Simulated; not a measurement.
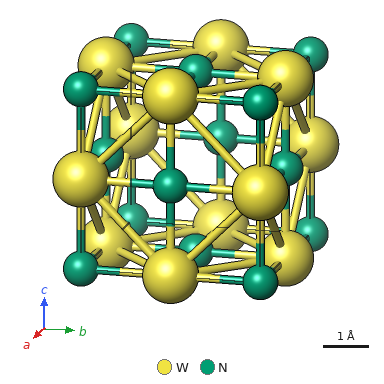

View slightly off an axis, drawn as a ball-and-stick model. The wireframe shows the conventional unit cell.

Question: Formula?

Answer: W₃N₄. The cell holds 3 W, 4 N, counting shared atoms by their share.

Question: What kind of lattice is this?

Answer: Primitive cubic.

Question: State the space group and its number.

Answer: Pm-3m (No. 221), with W on 3d, N on 1a and N on 3c.

Provenance: a structure as deposited in the Crystallography Open Database. The cell was then strained or its atoms displaced on purpose. The atoms were relaxed in a fixed cell with DFT, PBE, plane-wave PAW, scalar-relativistic.

At this level of theory the cell isn't at rest (compressed, at 10 GPa), so its distances can differ from those at equilibrium, the more so the softer the solid.

Timing: the run behind this (7 atoms in its input) took 24 s of wall time on one thread of Intel Xeon Platinum 8488C (Sapphire Rapids), with a peak memory of 0.63 GiB. The host was shared with other jobs. The program was a development build.
